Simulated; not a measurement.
# Band structure of SrCd

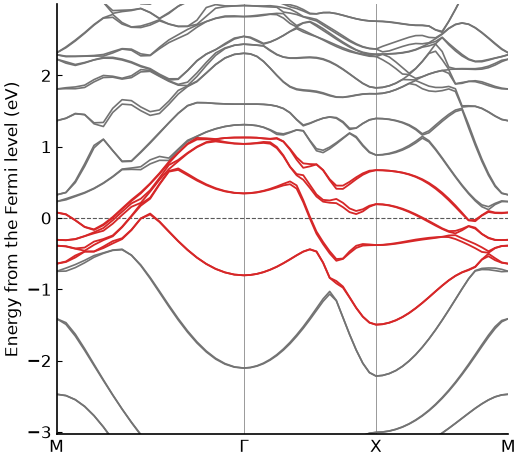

A slab with the composition SrCd, 9.9 Å thick; a = 4.003 Å in the plane. The plot shows bands taken from a PBEsol calculation with spin–orbit coupling by the program (a plane-wave cutoff of 420 eV and 10 × 10 × 1 k-points). Zero is the Fermi level.

There is no gap: eight bands pass through the Fermi level on the path. The lowest of them runs from −1.50 eV at X to 0.05 eV between M and Γ (about 50 % of the way from M). Another, higher up, runs from −1.50 eV at X to 0.06 eV between M and Γ (about 50 % of the way from M).

Run time: 6.4 min on 4 threads of Arm Neoverse V2, shared host (SCF and bands, PBEsol, spin-orbit, SrCd, 6 atoms, k-mesh 10×10×1, cutoff 420 eV).
